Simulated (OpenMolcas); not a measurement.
**Multiconfigurational calculation, with input and output: Os⁵⁺**

- system: Os⁵⁺.
- method: state-averaged MS-CASPT2, IPEA shift 0.25, imaginary shift 0.1 hartree, active space 3 electrons in the shell 5d, basis ANO-R3, X2C scalar Hamiltonian, spin-orbit coupling by RASSI with atomic mean-field integrals (OpenMolcas)

**Summary**

- outcome: converged
- lowest level: 5d³ ⁴F₃/₂
- first excited level: 5d³ ⁴F₅/₂, 6,419 cm⁻¹ (measured: 6,397)
- energy of the lowest spin-free term: −17244.92284 hartree
- energy of the lowest spin-orbit level: −17244.98339 hartree
- CASPT2 correlation energy: −0.0158 hartree
- largest spread among components of a term: 136.4 cm⁻¹
- lowest reference weight: 0.988
- hardware: 1 CPU thread, shared host
- wall time: 29 s

**Remarks**

The components of ⁴F, which symmetry makes degenerate, are split by 136 cm⁻¹ in CASPT2, and those of 4 more by over 50 cm⁻¹. This is an artefact; the levels of such states rest on averages and are uncertain by about as much. Caveats: only configurations of the active space are included.

**Input**
```
&GATEWAY
Coord
1

Os 0.0 0.0 0.0
Basis=ANO-R3
Group=XYZ
NoMove
AngMom=0.0 0.0 0.0
AMFI
&SEWARD
&RASSCF
FileOrb=start.orb
Symmetry=1
Spin=4
nActEl=3 0 0
Inactive=15 19
Ras2=5 0
CIRoot=10 10 1
SDav=10
CIMx=300
Iter=120 100
PrWF=0.3
OrbListing=Nothing
MaxOrb=0
Atom
>>> COPY $Project.JobIph JOB001
&RASSCF
FileOrb=start.orb
Symmetry=1
Spin=2
nActEl=3 0 0
Inactive=15 19
Ras2=5 0
CIRoot=40 40 1
SDav=40
CIMx=300
Iter=120 100
PrWF=0.3
OrbListing=Nothing
MaxOrb=0
Atom
>>> COPY $Project.JobIph JOB002
&RASSI
NrOfJobIphs=2 10 40
1 2 3 4 5 6 7 8 9 10
1 2 3 4 5 6 7 8 9 10 11 12 13 14 15 16 17 18 19 20 21 22 23 24 25 26 27
28 29 30 31 32 33 34 35 36 37 38 39 40
IphNames
JOB001
JOB002
EJob
SpinOrbit
DIPRint=1.0
SOCoupling=1000.0
Subsets=2
MEES
Property=10
'ANGMOM' 1 'ANGMOM' 2 'ANGMOM' 3 'MLTPL  1' 1 'MLTPL  1' 2 'MLTPL  1' 3
'AMFI' 1 'AMFI' 2 'AMFI' 3 'MLTPL  2' 6
SOProperty=3
'ANGMOM' 1 'ANGMOM' 2 'ANGMOM' 3
>>> COPY JOB001 $Project.JobIph
&CASPT2
Multistate=10 1 2 3 4 5 6 7 8 9 10
Frozen=15 19
IPEA=0.25
Imaginary=0.1
MaxIter=60
WThr=0.0 0.3 0.05
PrWF=0.5
NoMix
>>> COPY JOB002 $Project.JobIph
&CASPT2
Multistate=40 1 2 3 4 5 6 7 8 9 10 11 12 13 14 15 16 17 18 19 20 21 22
23 24 25 26 27 28 29 30 31 32 33 34 35 36 37 38 39 40
Frozen=15 19
IPEA=0.25
Imaginary=0.1
MaxIter=60
WThr=0.0 0.3 0.05
PrWF=0.5
NoMix
```

The file start.orb holds starting orbitals from an earlier step. A driver script formed the levels outside the program, from RASSI's spin-orbit matrix and the CASPT2 energies (for multi-state variants, the effective Hamiltonian), averaged over the components of each term or state. The log and the time are those of the CASPT2 step.

Run as:
```bash
OMP_NUM_THREADS=1 MOLCAS_MEM=1689 MOLCAS_PROJECT=a pymolcas a.inp > a.log  # once for each step of the input, in one work folder
```

**Log (extracts)**
```
--- CASPT2 ---
Orbital specifications:
      -----------------------

      Symmetry species                           1   2
                                                ag  au
      Frozen orbitals                           15  19
      Inactive orbitals                          0   0
      Active orbitals                            5   0
      Secondary orbitals                        47  52
      Deleted orbitals                           0   0
      Number of basis functions                 67  71
Type of calculation                        MS-CASPT2
      Fock operator                              state-specific
      IPEA shift                                 0.25
      Real shift                                 0.00
      Imaginary shift                            0.10
      The input orbitals will be transformed to quasi-canonical
Reference energy:      -17244.9069985946
      E2 (Non-variational):      -0.0159672918
      Shift correction:          -0.0000087479
      E2 (Variational):          -0.0159760397
      Total energy:          -17244.9229746344
      Residual norm:              0.0000002560
      Reference weight:           0.99658
      Contributions to the CASPT2 correlation energy
      Active & Virtual Only:         -0.0159672918
      One Inactive Excited:           0.0000000000
      Two Inactive Excited:           0.0000000000
Reference energy:      -17244.9069985946
      E2 (Non-variational):      -0.0160659200
      Shift correction:          -0.0000089814
      E2 (Variational):          -0.0160749014
      Total energy:          -17244.9230734960
      Residual norm:              0.0000002729
      Reference weight:           0.99653
      Contributions to the CASPT2 correlation energy
      Active & Virtual Only:         -0.0160659200
      One Inactive Excited:           0.0000000000
      Two Inactive Excited:           0.0000000000
::    CASPT2 Root  1     Total energy: -17244.92297463
::    CASPT2 Root  2     Total energy: -17244.92307350
::    CASPT2 Root  3     Total energy: -17244.92248216
::    CASPT2 Root  4     Total energy: -17244.92300664
::    CASPT2 Root  5     Total energy: -17244.92268639
::    CASPT2 Root  6     Total energy: -17244.92284232
::    CASPT2 Root  7     Total energy: -17244.92279812
::    CASPT2 Root  8     Total energy: -17244.86746325
::    CASPT2 Root  9     Total energy: -17244.86746325
::    CASPT2 Root 10     Total energy: -17244.86746324
::    MS-CASPT2 Root  1     Total energy: -17244.92309947
::    MS-CASPT2 Root  2     Total energy: -17244.92301312
::    MS-CASPT2 Root  3     Total energy: -17244.92298224
::    MS-CASPT2 Root  4     Total energy: -17244.92283787
::    MS-CASPT2 Root  5     Total energy: -17244.92278967
::    MS-CASPT2 Root  6     Total energy: -17244.92266365
::    MS-CASPT2 Root  7     Total energy: -17244.92247803
::    MS-CASPT2 Root  8     Total energy: -17244.86746322
::    MS-CASPT2 Root  9     Total energy: -17244.86746318
::    MS-CASPT2 Root 10     Total energy: -17244.86746305
--- CASPT2 ---
Orbital specifications:
      -----------------------

      Symmetry species                           1   2
                                                ag  au
      Frozen orbitals                           15  19
      Inactive orbitals                          0   0
      Active orbitals                            5   0
      Secondary orbitals                        47  52
      Deleted orbitals                           0   0
      Number of basis functions                 67  71
Type of calculation                        MS-CASPT2
      Fock operator                              state-specific
      IPEA shift                                 0.25
      Real shift                                 0.00
      Imaginary shift                            0.10
      The input orbitals will be transformed to quasi-canonical
Reference energy:      -17244.8379705616
      E2 (Non-variational):      -0.0259200806
      Shift correction:          -0.0000418077
      E2 (Variational):          -0.0259618884
      Total energy:          -17244.8639324499
      Residual norm:              0.0000006511
      Reference weight:           0.99274
      Contributions to the CASPT2 correlation energy
      Active & Virtual Only:         -0.0259200806
      One Inactive Excited:           0.0000000000
      Two Inactive Excited:           0.0000000000
Reference energy:      -17244.8379705616
      E2 (Non-variational):      -0.0259820554
      Shift correction:          -0.0000475044
      E2 (Variational):          -0.0260295598
      Total energy:          -17244.8640001214
      Residual norm:              0.0000006713
      Reference weight:           0.99254
      Contributions to the CASPT2 correlation energy
      Active & Virtual Only:         -0.0259820554
      One Inactive Excited:           0.0000000000
      Two Inactive Excited:           0.0000000000
::    CASPT2 Root  1     Total energy: -17244.86393245
::    CASPT2 Root  2     Total energy: -17244.86400012
::    CASPT2 Root  3     Total energy: -17244.86402999
::    CASPT2 Root  4     Total energy: -17244.86390083
::    CASPT2 Root  5     Total energy: -17244.86395974
::    CASPT2 Root  6     Total energy: -17244.86398617
::    CASPT2 Root  7     Total energy: -17244.86392261
::    CASPT2 Root  8     Total energy: -17244.86385874
::    CASPT2 Root  9     Total energy: -17244.86397586
::    CASPT2 Root 10     Total energy: -17244.84401957
::    CASPT2 Root 11     Total energy: -17244.84489499
::    CASPT2 Root 12     Total energy: -17244.84433418
::    CASPT2 Root 13     Total energy: -17244.84660985
::    CASPT2 Root 14     Total energy: -17244.84789774
::    CASPT2 Root 15     Total energy: -17244.84331295
::    CASPT2 Root 16     Total energy: -17244.84869304
::    CASPT2 Root 17     Total energy: -17244.84348471
::    CASPT2 Root 18     Total energy: -17244.84403160
::    CASPT2 Root 19     Total energy: -17244.84261080
::    CASPT2 Root 20     Total energy: -17244.84444060
::    CASPT2 Root 21     Total energy: -17244.84457469
::    CASPT2 Root 22     Total energy: -17244.84308689
::    CASPT2 Root 23     Total energy: -17244.84593069
::    CASPT2 Root 24     Total energy: -17244.84278008
::    CASPT2 Root 25     Total energy: -17244.84275697
::    CASPT2 Root 26     Total energy: -17244.84266756
::    CASPT2 Root 27     Total energy: -17244.84261967
::    CASPT2 Root 28     Total energy: -17244.84268018
::    CASPT2 Root 29     Total energy: -17244.79089561
::    CASPT2 Root 30     Total energy: -17244.79090405
```

**Spin-orbit levels, grouped by J and assigned**

```
Configuration                  Level  E (eV)  LS purity (%)  Landé g
          5d³                  ⁴F₃/₂       0             82    0.491
          5d³                  ⁴F₅/₂  0.7958             95    1.038
          5d³                  ⁴F₇/₂   1.431             86    1.195
          5d³  J = 3/2 (even, mixed)   1.828             43    1.357
          5d³                  ⁴F₉/₂   1.854             60    1.226
          5d³                  ⁴P₁/₂   2.157             64    1.940
          5d³                  ²G₇/₂   2.908             84    0.943
          5d³                  ²H₉/₂   3.075             56    1.067
          5d³                  ⁴P₅/₂   3.172             87    1.545
          5d³  J = 3/2 (even, mixed)   3.516             44    1.213
          5d³                  ²P₁/₂   3.610             64    1.396
          5d³                 ²H₁₁/₂   4.136            100    1.091
          5d³                  ²D₅/₂   4.354             85    1.218
          5d³                  ²G₉/₂   4.667             56    1.061
          5d³                  ²P₃/₂   4.961             56    1.198
          5d³                  ²F₅/₂   5.139             84    0.919
          5d³                  ²F₇/₂   5.238             95    1.133
          5d³                  ²D₃/₂   7.630             96    0.808
          5d³                  ²D₅/₂   7.663             82    1.167
```

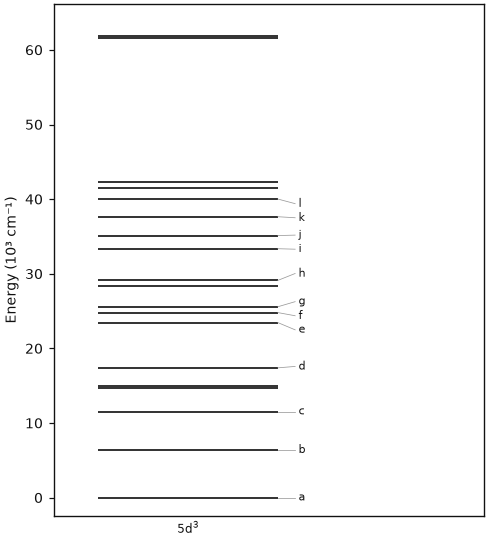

The lowest computed levels of Os⁵⁺, 12 of them lettered. a: 5d³ ⁴F₃/₂ at 0; b: 5d³ ⁴F₅/₂ at 6,420 cm⁻¹; c: 5d³ ⁴F₇/₂ at 11,500 cm⁻¹; d: 5d³ ⁴P₁/₂ at 17,400 cm⁻¹; e: 5d³ ²G₇/₂ at 23,500 cm⁻¹; f: 5d³ ²H₉/₂ at 24,800 cm⁻¹; g: 5d³ ⁴P₅/₂ at 25,600 cm⁻¹; h: 5d³ ²P₁/₂ at 29,100 cm⁻¹; i: 5d³ ²H₁₁/₂ at 33,400 cm⁻¹; j: 5d³ ²D₅/₂ at 35,100 cm⁻¹; k: 5d³ ²G₉/₂ at 37,600 cm⁻¹; l: 5d³ ²P₃/₂ at 40,000 cm⁻¹.
